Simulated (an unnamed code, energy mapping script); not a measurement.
**SrMn2As2: J from the energies of magnetic orders**

Aim: the exchange couplings of SrMn2As2 from the energies of a few collinear orders, and the ordering temperature that they give.

Calculated with the unnamed code; PBEsol; plane waves, collinear spin, no spin–orbit coupling.

In doubt: warnings of the run leave room for a lower electronic state (steps 2, 4, 5), so energies may not be the lowest and differences between runs may mislead.

## Step 1: The structure

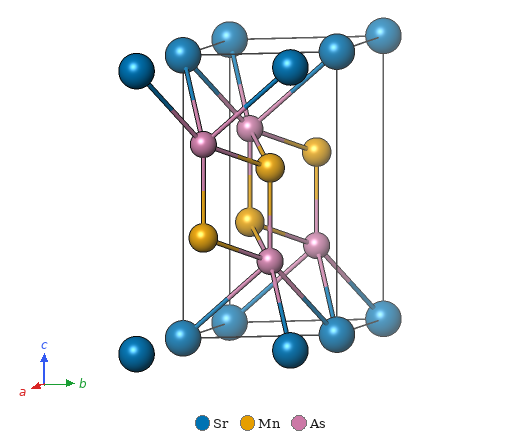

Start, viewed slightly off an axis; strontium blue, manganese orange, arsenic pink. 2×1×1 cells are drawn. Bonds to atoms that aren't drawn are left out. Some periodic images of atoms are drawn too.

Coordinates:

```cif
data_structure
_symmetry_space_group_name_H-M 'P 1'
_symmetry_Int_Tables_number 1
_cell_length_a 4.0763
_cell_length_b 4.0763
_cell_length_c 7.3515
_cell_angle_alpha 90.000
_cell_angle_beta 90.000
_cell_angle_gamma 120.000
_cell_volume 105.79
loop_
_atom_site_label
_atom_site_type_symbol
_atom_site_fract_x
_atom_site_fract_y
_atom_site_fract_z
_atom_site_occupancy
Sr1 Sr 0.00000 0.00000 0.00000 1
Mn2 Mn 0.66667 0.33333 0.38768 1
Mn3 Mn 0.33333 0.66667 0.61232 1
As4 As 0.66667 0.33333 0.71796 1
As5 As 0.33333 0.66667 0.28204 1
```

The cell comes from a database of computed structures, and need not be the one that the compound takes in experiment.

No correction acts on the open shell here, which makes this the cheap baseline.

## Step 2: Run 1 (parallel; cell A, 5 atoms)

The parallel order is the zero of energy for this cell and mesh.

input.yaml reads:

```yaml
crystal:
  lattice:
    - [4.076309988, 0.0, 0.0]
    - [-2.038154994, 3.530188003, 0.0]
    - [0.0, 0.0, 7.351467]
  atoms:
    - { symbol: Sr, position: [0.0, 0.0, 0.0] }
    - { symbol: Mn, position: [0.666666667, 0.333333333, 0.387683], spin: 3.5 }
    - { symbol: Mn, position: [0.333333333, 0.666666667, 0.612317], spin: 3.5 }
    - { symbol: As, position: [0.666666667, 0.333333333, 0.717957] }
    - { symbol: As, position: [0.333333333, 0.666666667, 0.282043] }
magnetization:
  spin_polarized: true
kpoints:
  mp_grid: { grid: [9, 9, 4] }
hamiltonian:
  xc: pbesol
scf:
  occupations: { method: fermi_dirac, width: 0.1 }
output:
  eigenvalues: true
```

Command:

```bash
$ dft run input.yaml --threads 4 --pin off --max-ram 8192MiB --backend cpu --events-out ev --progress --plain --runs-dir out
```

Numbers of over 12 decimals in the logs are rounded to 6 here.

The log of the run:

```text
Engine: dft, aarch64-unknown-linux-gnu
Pseudopotentials: kind: paw
Pseudopotential: Sr, paw, valence charge 10, recommended cutoff 420 eV (normal), Sr.paw
Pseudopotential: Mn, paw, valence charge 15, recommended cutoff 420 eV (normal), Mn.paw
Pseudopotential: As, paw, valence charge 15, recommended cutoff 420 eV (normal), As.paw
Functional definition: PBEsol
  exchange = pbesol_x
  correlation = pbesol_c
Crystal: 5 atoms, lattice volume = 105.789 Å³
Basis set: ecut = 420 eV, 2053 PW (Γ)
Bands: 47, of which v1, the nominal top of the filled ones, is band 35 counted from 1 (34 counted from 0)
Symmetry: 12 space group operations
Space group: P-3m1 (ITA 164), of the structure as read, at distance tolerance 4.7e-5 Å
Magnetic group: BNS 164.85 (UNI 1315), of the structure as read, at distance tolerance 4.7e-5 Å
k-points: 43 of 324
Non-local potential: Sr, projectors of the file, l = 0: 3, l = 1: 2, l = 2: 2
Non-local potential: Mn, projectors of the file, l = 0: 3, l = 1: 2, l = 2: 3, l = 3: 1
Non-local potential: As, projectors of the file, l = 0: 2, l = 1: 2, l = 2: 3, l = 3: 1
PAW form: soft (Blöchl's): semilocal exchange-correlation on the pseudo side does not see the compensation charge
PAW frozen core: Sr, regenerated for the run's functional, and the local potential with it (the file was generated under x = pbe(κ = 0.804, μ = 0.219515), c = pbe(β = 0.066725))
PAW frozen core: Mn, regenerated for the run's functional, and the local potential with it (the file was generated under x = pbe(κ = 0.804, μ = 0.219515), c = pbe(β = 0.066725))
PAW frozen core: As, regenerated for the run's functional, and the local potential with it (the file was generated under x = pbe(κ = 0.804, μ = 0.219515), c = pbe(β = 0.066725))
PAW one-centre angular grid: Sr, 110 points (default); XC on 64 Gauss nodes
PAW one-centre angular grid: Mn, 590 points (default); XC on 64 Gauss nodes
PAW one-centre angular grid: As, 590 points (default); XC on 64 Gauss nodes
Initial density: superposition of atomic densities (chi_scale 0.1, normalization cell, long waves kept (reshape's long-wave potential 0.12 eV rms))
Starting moments: Σ|m| = 7 μB on 2 of 5 sites
Initial wavefunctions: pseudopotential atomic-orbital guess
Functional: x = pbesol(κ = 0.804, μ = 0.123457), c = pbesol(β = 0.046)
SCF iter   1: F=—  HF=-20857.652168 eV  |F-HF|=—  |Δ(HF+E_count)|=         —  Δρ=2.28e-2 (↑2.28e-2 ↓2.06e-2)  dr2=5.28e0  dr2_m=6.33e-2  M=6.583 μB ∫|m|=7.123 μB  β_m=0.30  ethr=3.10e-3  ⟨swp⟩=7.7  Hψ=17884  notcnv=0  defer=5
Mixer restart at iter 1: flushing history
preconditioner: auto → Kerker (q_TF=auto, 2.547 Å⁻¹)  [metal: Δε(μ)=0.011 eV  Ē_g=9.518 eV  σ=0.100 eV  W_gap=0.03  n_scr=34 (ndim 8)  ℏωp=20.4 eV  f_vac=0.000  D(μ)=5.77/eV (n_scr^D=54)]
spin=Collinear: Kerker preconditioning applied to the charge; magnetization (m = ρ↑ − ρ↓) channel mixes plain (no charge-response kernel on spin).
SCF iter   2: F=—  HF=-20857.570204 eV  |F-HF|=—  |Δ(HF+E_count)|=   8.20e-2  Δρ=1.72e-2 (↑1.70e-2 ↓1.72e-2)  dr2=3.09e0  dr2_m=3.93e-2  M=6.436 μB ∫|m|=6.972 μB  β_m=0.65  ethr=3.10e-3  ⟨swp⟩=2.2  Hψ=5514  notcnv=0  defer=126
SCF iter   3: F=—  HF=-20857.856786 eV  |F-HF|=—  |Δ(HF+E_count)|=   2.87e-1  Δρ=1.25e-2 (↑1.24e-2 ↓1.25e-2)  dr2=1.55e-1  dr2_m=1.23e-1  M=5.821 μB ∫|m|=6.418 μB  β_m=0.82  ethr=3.10e-3  ⟨swp⟩=3.3  Hψ=7159  notcnv=0  defer=126
SCF iter   4: F=—  HF=-20857.827227 eV  |F-HF|=—  |Δ(HF+E_count)|=         —  Δρ=5.88e-3 (↑1.97e-3 ↓5.88e-3)  dr2=9.82e-2  dr2_m=6.28e-3  M=5.790 μB ∫|m|=6.382 μB  β_m=0.82  ethr=2.22e-4  ⟨swp⟩=2.2  Hψ=8188  notcnv=0  defer=149
Mixer restart at iter 4: flushing history
SCF iter   5: F=—  HF=-20857.819199 eV  |F-HF|=—  |Δ(HF+E_count)|=   8.03e-3  Δρ=8.14e-3 (↑8.14e-3 ↓2.25e-3)  dr2=4.42e-2  dr2_m=1.81e-2  M=5.682 μB ∫|m|=6.269 μB  β_m=0.76  ethr=1.40e-4  ⟨swp⟩=2.0  Hψ=7766  notcnv=0  defer=149
SCF iter   6: F=—  HF=-20857.806994 eV  |F-HF|=—  |Δ(HF+E_count)|=   1.22e-2  Δρ=1.68e-3 (↑1.68e-3 ↓1.24e-3)  dr2=1.47e-2  dr2_m=1.48e-4  M=5.764 μB ∫|m|=6.345 μB  β_m=0.74  ethr=6.31e-5  ⟨swp⟩=2.0  Hψ=8201  notcnv=0  defer=147
SCF iter   7: F=—  HF=-20857.804982 eV  |F-HF|=—  |Δ(HF+E_count)|=   2.01e-3  Δρ=6.22e-4 (↑5.84e-4 ↓6.22e-4)  dr2=2.89e-3  dr2_m=9.25e-6  M=5.760 μB ∫|m|=6.336 μB  β_m=0.72  ethr=2.10e-5  ⟨swp⟩=2.0  Hψ=5200  notcnv=0  defer=145
SCF iter   8: F=—  HF=-20857.804631 eV  |F-HF|=—  |Δ(HF+E_count)|=   3.51e-4  Δρ=5.57e-4 (↑5.57e-4 ↓4.65e-4)  dr2=1.08e-3  dr2_m=1.53e-4  M=5.773 μB ∫|m|=6.347 μB  β_m=0.86  ethr=4.13e-6  ⟨swp⟩=2.0  Hψ=6287  notcnv=0  defer=145
SCF iter   9: F=—  HF=-20857.804544 eV  |F-HF|=—  |Δ(HF+E_count)|=   8.77e-5  Δρ=2.11e-4 (↑2.11e-4 ↓1.99e-4)  dr2=2.96e-4  dr2_m=3.72e-7  M=5.779 μB ∫|m|=6.353 μB  β_m=0.93  ethr=1.55e-6  ⟨swp⟩=2.0  Hψ=4767  notcnv=0  defer=145
SCF iter  10: F=—  HF=-20857.804522 eV  |F-HF|=—  |Δ(HF+E_count)|=   2.17e-5  Δρ=3.87e-5 (↑3.07e-5 ↓3.87e-5)  dr2=1.31e-5  dr2_m=8.65e-8  M=5.775 μB ∫|m|=6.350 μB  β_m=0.97  ethr=4.23e-7  ⟨swp⟩=2.0  Hψ=4876  notcnv=0  defer=145
SCF iter  11: F=—  HF=-20857.804522 eV  |F-HF|=—  |Δ(HF+E_count)|=   3.16e-7  Δρ=3.79e-5 (↑3.79e-5 ↓2.56e-5)  dr2=6.32e-6  dr2_m=4.58e-8  M=5.774 μB ∫|m|=6.348 μB  β_m=0.98  ethr=1.87e-8  ⟨swp⟩=2.0  Hψ=5048  notcnv=0  defer=145
SCF iter  12: F=—  HF=-20857.804522 eV  |F-HF|=—  |Δ(HF+E_count)|=   1.18e-7  Δρ=4.03e-6 (↑4.03e-6 ↓3.62e-6)  dr2=1.41e-7  dr2_m=3.51e-10  M=5.774 μB ∫|m|=6.349 μB  β_m=0.99  ethr=9.03e-9  ⟨swp⟩=2.0  Hψ=4559  notcnv=0  defer=145
SCF iter  13: F=—  HF=-20857.804522 eV  |F-HF|=—  |Δ(HF+E_count)|=   3.69e-9  Δρ=1.08e-6 (↑5.92e-7 ↓1.08e-6)  dr2=2.75e-9  dr2_m=2.36e-10  M=5.774 μB ∫|m|=6.349 μB  β_m=1.00  ethr=2.02e-10  ⟨swp⟩=2.0  Hψ=4904  notcnv=0  defer=145
SCF iter  14: F=-20857.804522 eV  HF=-20857.804522 eV  |F-HF|=1.23e-9  |Δ(HF+E_count)|=   1.14e-9  Δρ=5.86e-7 (↑4.49e-7 ↓5.86e-7)  dr2=1.40e-9  dr2_m=9.80e-12  M=5.774 μB ∫|m|=6.349 μB  ethr=3.93e-12  ⟨swp⟩=9.6  Hψ=14061  notcnv=0
SCF 1 converged in 14 iterations: F = -20857.804522 eV  dr2 = 1.40e-9
  greatest PAW one-centre occupation: 1.002 electrons in one spin orbital (limit 2), on the Mn atom at site 2 (counted from 0), in its partial waves of l = 1
WARN: an SCF from antiferromagnetic starting moments (0.00, -3.50, 3.50, 0.00, 0.00 Bohr magnetons, atom by atom) was not made, by what the run has read of turns of its moments that order reads lower: the deck asks for what bars it, or types moments that do (magnetization.spin_polarized, in the input reference, names some of the keys), or the run goes by scf.lower_state_search: light, the default, which as a rule tries one only behind a close that has lost an order of both signs, or on which an open d or half-filled 4f shell of a PAW file has lost a moment that was set nearer to Hund's than to what is left; [rest of the remark cut]
SCF converged after 14 iterations
Magnetization: 5.7744 μB (37.8872 up, 32.1128 down)
Absolute magnetization: 6.3444 μB (∫|ρ↑−ρ↓|, with the PAW one-centre terms)
Spin contamination: 0.2180 ħ² per cell (⟨S²⟩ above its minimum at these occupations)
Per-site moments (μB) at R_I (Å): [(0.0074948, 1.293822), (2.729529, 1.001549), (2.729529, 1.001549), (-0.088947, 1.001549), (-0.088947, 1.001549)]
Free energy (F): -20857.804522 eV
Harris-Foulkes:  -20857.804522 eV  (|F-HF|=1.23e-9)
Internal energy: -20857.652590 eV  (E = F + TS)
E sigma→0 (E₀):  -20857.728556 eV
Entropy (-TS):   -0.151931 eV (-30.386 meV/atom)
Fermi energy:    10.773770 eV
--- Per-component energies (eV) ---
  E_band       = -1106.701885
  E_kinetic    = 1062.299297
  E_local      = -10019.995763  (includes V_loc(G=0)·N_el)
  E_nonlocal   = -638.633283
  E_hartree    = 4642.275659
  E_xc         = -553.858930
  E_vxc        = -609.107873  (∫ρ·V_xc dr)
  E_paw        = -8777.974200  (= ΣΔE_a)
  E_vpaw       = -185.812772  (= ΣTr[D̂ρ^β])
  E_aug_tail   = -0.000003  (compensation charges beyond the density's cutoff)
  E_ewald      = -6574.171872
  E_core_change = 2.406505  (= ΣΔE_core)
  E_smearing   = -0.151931  (= −TS)
  E_closure    = -0.000000  (closes the sum)
  Σ components = -20857.804522   (vs F -20857.804522, Δ=0.00e0)
--- Band table (eV; the first three rows and the last of 86) ---
  k-point 0 ↑: bands = [... 31 lower, 8.7226, 9.1704, 9.5632, 9.5632, 11.5285, 11.5285, 12.0609, 12.4206, ... 8 higher]
  k-point 1 ↑: bands = [... 31 lower, 8.7511, 9.1623, 9.5395, 9.5395, 11.1043, 11.6303, 11.6303, 12.4877, ... 8 higher]
  k-point 2 ↑: bands = [... 31 lower, 8.7805, 9.1547, 9.5152, 9.5152, 10.6723, 11.8556, 11.8556, 12.0889, ... 8 higher]
  k-point 42 ↓: bands = [... 31 lower, 10.7096, 10.8618, 10.8618, 11.6623, 12.0295, 12.0295, 12.5352, 12.5352, ... 8 higher]
```

Wall time 8.3 s (4 threads of Arm Neoverse V2, shared host); peak memory 0.65 GiB.

The column dr2 measures how far the density is from self-consistency, as an energy; F and HF (Harris–Foulkes) agree once it is small.

Spin moment in the sphere by atom:

| atom | spin moment in the sphere (μB) |
| --- | --- |
| Sr1 | 0.01 |
| Mn2 | 2.73 |
| Mn3 | 2.73 |
| As4 | -0.09 |
| As5 | -0.09 |

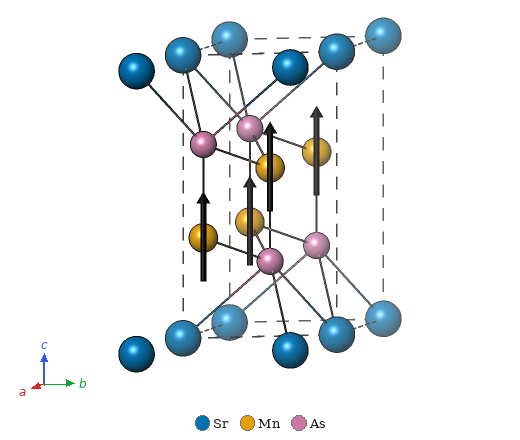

Spin moment in the sphere as arrows, the longest 2.73 μB. Up and down stand for the sign. Arrows give size and sign along the axis of quantisation, drawn up and down the page. Bonds to atoms that aren't drawn are left out. 2×1×1 cells are drawn. Some periodic images of atoms are drawn too.

The run ends ferromagnetic.

## Step 3: Order 2: compensated +−, cell A of 5 atoms

This order reverses 3 of the 3 neighbours at 2.88 Å, 0 of the 6 neighbours at 4.08 Å and 3 of the 3 neighbours at 4.99 Å, counted for an average magnetic atom.

Changes to input.yaml since step 2:

```diff
@@ -8,3 +8,3 @@
     - { symbol: Mn, position: [0.666666667, 0.333333333, 0.387683], spin: 3.5 }
-    - { symbol: Mn, position: [0.333333333, 0.666666667, 0.612317], spin: 3.5 }
+    - { symbol: Mn, position: [0.333333333, 0.666666667, 0.612317], spin: -3.5 }
     - { symbol: As, position: [0.666666667, 0.333333333, 0.717957] }
```

The log of the run:

```text
[...]
Crystal: 5 atoms, lattice volume = 105.789 Å³
Basis set: ecut = 420 eV, 2053 PW (Γ)
Bands: 47, of which v1, the nominal top of the filled ones, is band 35 counted from 1 (34 counted from 0)
Symmetry: 6 space group operations
[...]
k-points: 43 of 324 (time reversal used)
[...]
Starting moments: Σ|m| = 7 μB on 2 of 5 sites
Starting magnetic order: antiferromagnet; an inversion exchanges its spin sublattices: spin-degenerate at every k-point
[...]
SCF iter   1: F=—  HF=-20858.146403 eV  |F-HF|=—  |Δ(HF+E_count)|=         —  Δρ=2.53e-2 (↑2.53e-2 ↓2.53e-2)  dr2=4.58e0  dr2_m=2.50e-1  M=0.000 μB ∫|m|=7.581 μB  β_m=0.30  ethr=3.10e-3  ⟨swp⟩=7.3  Hψ=18113  notcnv=0  defer=26
[...]
SCF iter  13: F=-20858.288928 eV  HF=-20858.288928 eV  |F-HF|=5.32e-8  |Δ(HF+E_count)|=   4.19e-9  Δρ=3.98e-6 (↑3.22e-6 ↓3.98e-6)  dr2=6.01e-8  dr2_m=4.82e-10  M=-0.000 μB ∫|m|=7.539 μB  ethr=1.29e-10  ⟨swp⟩=8.9  Hψ=13347  notcnv=0
SCF 1 converged in 13 iterations: F = -20858.288928 eV  dr2 = 6.01e-8
[...]
SCF converged after 13 iterations
Magnetization: -0.0000 μB (35.0000 up, 35.0000 down)
Absolute magnetization: 7.5422 μB (∫|ρ↑−ρ↓|, with the PAW one-centre terms)
[...]
Per-site moments (μB) at R_I (Å): [(-3.6643775544435057e-7, 1.293822), (3.263526, 1.001549), (-3.263537, 1.001549), (0.016329, 1.001549), (-0.016326, 1.001549)]
Free energy (F): -20858.288928 eV
[...]
Internal energy: -20858.210927 eV  (E = F + TS)
E sigma→0 (E₀):  -20858.249928 eV
Entropy (-TS):   -0.078001 eV (-15.600 meV/atom)
Fermi energy:    10.973126 eV
[...]
--- Band table (eV; the first three rows and the last of 86) ---
  k-point 0 ↑: bands = [... 31 lower, 9.1596, 10.3766, 11.2920, 11.2920, 12.1438, 12.1438, 12.1824, 13.1043, ... 8 higher]
  k-point 1 ↑: bands = [... 31 lower, 9.2018, 10.0717, 11.2254, 11.2254, 11.9869, 12.1609, 12.1609, 13.5828, ... 8 higher]
  k-point 2 ↑: bands = [... 31 lower, 9.2458, 9.8049, 11.1562, 11.1562, 11.9186, 12.1885, 12.1885, 13.3911, ... 8 higher]
  k-point 42 ↓: bands = [... 31 lower, 8.8739, 9.0831, 9.4366, 9.5453, 11.2889, 11.6392, 11.8041, 12.5099, ... 8 higher]
```

It took 13 s on 4 threads; peak memory 0.63 GiB.

Spin moment in the sphere by atom:

| atom | spin moment in the sphere (μB) |
| --- | --- |
| Sr1 | 0.00 |
| Mn2 | 3.26 |
| Mn3 | -3.26 |
| As4 | 0.02 |
| As5 | -0.02 |

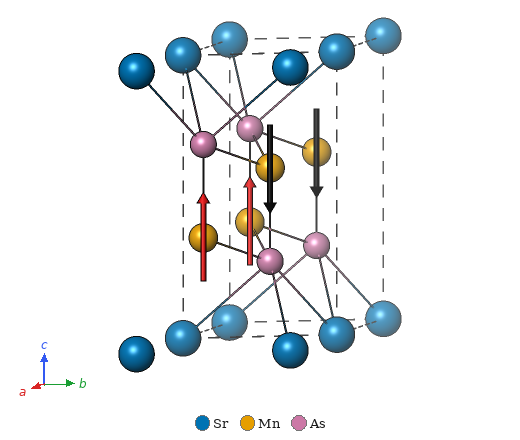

Spin moment in the sphere as arrows, the longest 3.26 μB. Up and down stand for the sign. Arrows give size and sign along the axis of quantisation, drawn up and down the page. The two directions have two colours. Bonds to atoms that aren't drawn are left out. 2×1×1 cells are drawn. Some periodic images of atoms are drawn too.

The run ends antiferromagnetic, 260.69 meV a magnetic atom below the parallel order of its cell (energies taken at zero occupation width, not the printed F).

## Step 4: Run 3 (parallel; cell B, 10 atoms)

The parallel order again, as the reference for this cell.

input.yaml reads:

```yaml
crystal:
  lattice:
    - [4.076309988, 0.0, 0.0]
    - [0.0, 7.060376006, 0.0]
    - [0.0, 0.0, 7.351467]
  atoms:
    - { symbol: Sr, position: [0.0, 0.0, 0.0] }
    - { symbol: Sr, position: [0.5, 0.5, 0.0] }
    - { symbol: Mn, position: [0.500000001, 0.166666666, 0.387683], spin: 3.5 }
    - { symbol: Mn, position: [0.0, 0.666666667, 0.387683], spin: 3.5 }
    - { symbol: Mn, position: [0.0, 0.333333334, 0.612317], spin: 3.5 }
    - { symbol: Mn, position: [0.5, 0.833333333, 0.612317], spin: 3.5 }
    - { symbol: As, position: [0.500000001, 0.166666666, 0.717957] }
    - { symbol: As, position: [0.0, 0.666666667, 0.717957] }
    - { symbol: As, position: [0.0, 0.333333334, 0.282043] }
    - { symbol: As, position: [0.5, 0.833333333, 0.282043] }
magnetization:
  spin_polarized: true
kpoints:
  mp_grid: { grid: [7, 5, 4] }
hamiltonian:
  xc: pbesol
scf:
  occupations: { method: fermi_dirac, width: 0.1 }
output:
  eigenvalues: true
```

The log of the run:

```text
[...]
Crystal: 10 atoms, lattice volume = 211.577 Å³
Basis set: ecut = 420 eV, 4131 PW (Γ)
Bands: 93, of which v1, the nominal top of the filled ones, is band 70 counted from 1 (69 counted from 0)
Symmetry: 8 space group operations
[...]
k-points: 44 of 140
[...]
Starting moments: Σ|m| = 14 μB on 4 of 10 sites
[...]
k-point 0 ↑: bands = [... 66 lower, 9.1682, 9.4120, 9.5614, 9.5615, 9.5826, 9.7439, 9.8303, 10.2495, ... 19 higher]
  k-point 1 ↑: bands = [... 66 lower, 9.1601, 9.4280, 9.5377, 9.5378, 9.5550, 9.6616, 9.8541, 10.6302, ... 19 higher]
  k-point 2 ↑: bands = [... 66 lower, 9.1525, 9.4560, 9.5134, 9.5135, 9.5232, 9.5774, 9.8653, 10.6713, ... 19 higher]
  k-point 43 ↓: bands = [... 66 lower, 11.1177, 11.2042, 11.7181, 11.7923, 11.8046, 11.9225, 11.9610, 12.1509, ... 19 higher]
[key lines of the parts left out:]
SCF converged after 15 iterations
Magnetization: 11.5615 μB (75.7807 up, 64.2193 down)
Free energy (F): -41715.606919 eV
Fermi energy:    10.771992 eV
```

Elapsed: 42 s, on 4 threads; peak memory 1.5 GiB.

The run ends ferromagnetic. For each magnetic atom its energy differs from the parallel run of the first cell by 1.00 meV, an error that one common reference would have brought in.

## Step 5: Run 4 (compensated +−−+; cell B, 10 atoms)

This order reverses 2 of the 3 neighbours at 2.88 Å, 4 of the 6 neighbours at 4.08 Å and 0 of the 3 neighbours at 4.99 Å, counted for an average magnetic atom.

Changes to input.yaml since step 4:

```diff
@@ -9,4 +9,4 @@
     - { symbol: Mn, position: [0.500000001, 0.166666666, 0.387683], spin: 3.5 }
-    - { symbol: Mn, position: [0.0, 0.666666667, 0.387683], spin: 3.5 }
-    - { symbol: Mn, position: [0.0, 0.333333334, 0.612317], spin: 3.5 }
+    - { symbol: Mn, position: [0.0, 0.666666667, 0.387683], spin: -3.5 }
+    - { symbol: Mn, position: [0.0, 0.333333334, 0.612317], spin: -3.5 }
     - { symbol: Mn, position: [0.5, 0.833333333, 0.612317], spin: 3.5 }
```

The log of the run:

```text
[...]
Crystal: 10 atoms, lattice volume = 211.577 Å³
Basis set: ecut = 420 eV, 4131 PW (Γ)
Bands: 93, of which v1, the nominal top of the filled ones, is band 70 counted from 1 (69 counted from 0)
Symmetry: 4 space group operations
[...]
k-points: 44 of 140
[...]
Starting moments: Σ|m| = 14 μB on 4 of 10 sites
[...]
k-point 0 ↑: bands = [... 66 lower, 10.2088, 10.5030, 10.5085, 10.7830, 11.0209, 11.2571, 11.6773, 12.2014, ... 19 higher]
  k-point 1 ↑: bands = [... 66 lower, 10.0588, 10.3894, 10.6414, 10.6567, 11.0487, 11.3910, 11.5963, 11.9474, ... 19 higher]
  k-point 2 ↑: bands = [... 66 lower, 10.3202, 10.3354, 10.5320, 10.7127, 11.0782, 11.4049, 11.5142, 11.9496, ... 19 higher]
  k-point 43 ↓: bands = [... 66 lower, 9.4334, 9.4955, 9.7760, 10.4692, 10.8456, 11.2194, 11.6166, 11.7342, ... 19 higher]
[key lines of the parts left out:]
SCF converged after 13 iterations
Magnetization: 0.0000 μB (70.0000 up, 70.0000 down)
Free energy (F): -41716.241329 eV
Fermi energy:    10.807876 eV
```

Wall time 27 s (4 threads); peak memory 1.4 GiB.

The run ends antiferromagnetic, 178.65 meV a magnetic atom below the parallel order of its cell (energies taken at zero occupation width, not the printed F).

[end of part 1 of 2]

[Logs and program files are shortened in this print: banners, set-up blocks, solver, clock and traceback lines can be left out without a mark of their own.]

[Logs are printed without paths, hosts, clocks, repeated set-up lines and the standing remarks that a program may print on its own settings, such as how far it seeks lower states.]

[Hosts, paths, dates, database ids (printed as entryN), source tags and the programs' standing remarks are cut or masked in the printed files.]

[Where a cell is said to come from a database of computed structures, the database is the Materials Project.]
